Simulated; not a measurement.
# Be₂C: infrared lines

Be₂C in the cubic space group Fm3̄m; a = 4.328 Å. Zone-centre modes computed with PBE by linear response, at the computed lattice constants. Each line is drawn with a width of 6 cm⁻¹, chosen for the plot; the lines are those of transverse modes, and the longitudinal ones of polar modes lie higher.

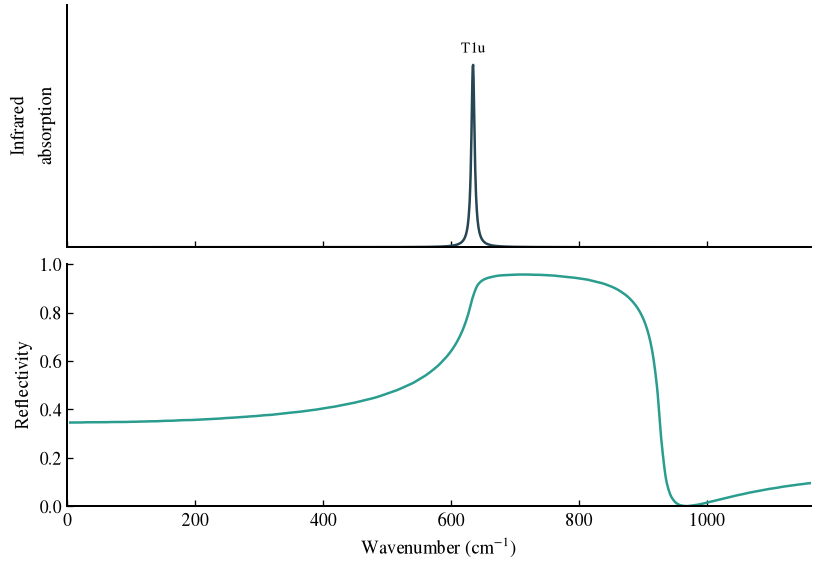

The primitive cell has three atoms, so there are 6 optical modes at the zone centre; they fall on two frequencies. Only the T1u mode at 634.8 cm⁻¹ shows in the infrared spectrum. The vibrations raise the dielectric constant from 6.97 (electrons alone) to 14.90. By the Lyddane–Sachs–Teller relation the longitudinal partner of the single infrared mode then lies at 928 cm⁻¹. More than 80 % of the light is reflected from about 630 to 895 cm⁻¹: the reststrahlen band. The reflectivity treats each mode as an oscillator whose damping is assumed to be 2 % of its frequency.

Measured cost: 9.6 s on 4 threads of Arm Neoverse V2, shared host (DFPT phonons, PBE, Be2C, 3 atoms, k-mesh 12×12×12, cutoff 420 eV).
